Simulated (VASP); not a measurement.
# Counting the atoms in a cell of BaRu₂As₂

BaRu₂As₂, tetragonal, space group I4/mmm (No. 139), with a = 4.149 Å and c = 12.129 Å. Cell and atoms were relaxed with PBEsol in VASP.

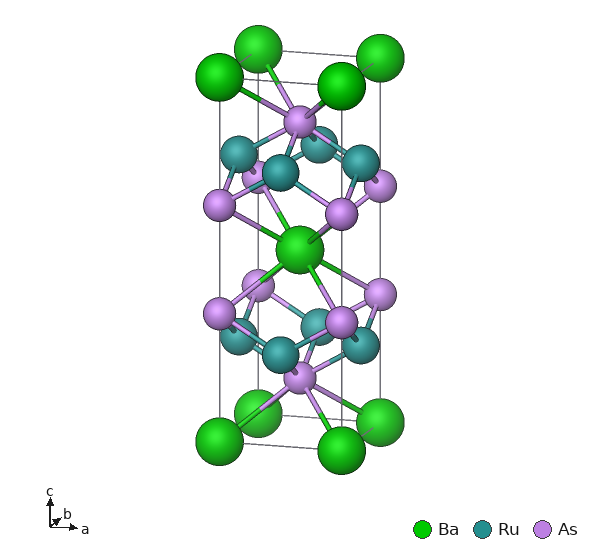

The picture shows more atoms than one cell owns: a corner is shared by eight cells, an edge by four and a face by two. That gives:

| element | place | drawn | share of each | atoms |
| --- | --- | --- | --- | --- |
| Ba | at a corner | 8 | 1/8 | 1 |
| Ba | inside | 1 | 1 | 1 |
| Ru | on a face | 8 | 1/2 | 4 |
| As | on an edge | 8 | 1/4 | 2 |
| As | inside | 2 | 1 | 2 |

So the cell holds 2 Ba, 4 Ru and 4 As, which is two formula units of BaRu₂As₂.

Its volume is 208.80 Å³ and the atoms in it weigh 978.62 u, so the density is 978.62 × 1.6605 / 208.80 = 7.78 g/cm³.

Run time: 7.3 min on 4 MPI ranks of Intel Xeon Platinum 8559C (Emerald Rapids), shared host (VASP, cell relaxation, PBEsol, BaAs2Ru2, 5 atoms, k-mesh 7×7×7, cutoff 520 eV).
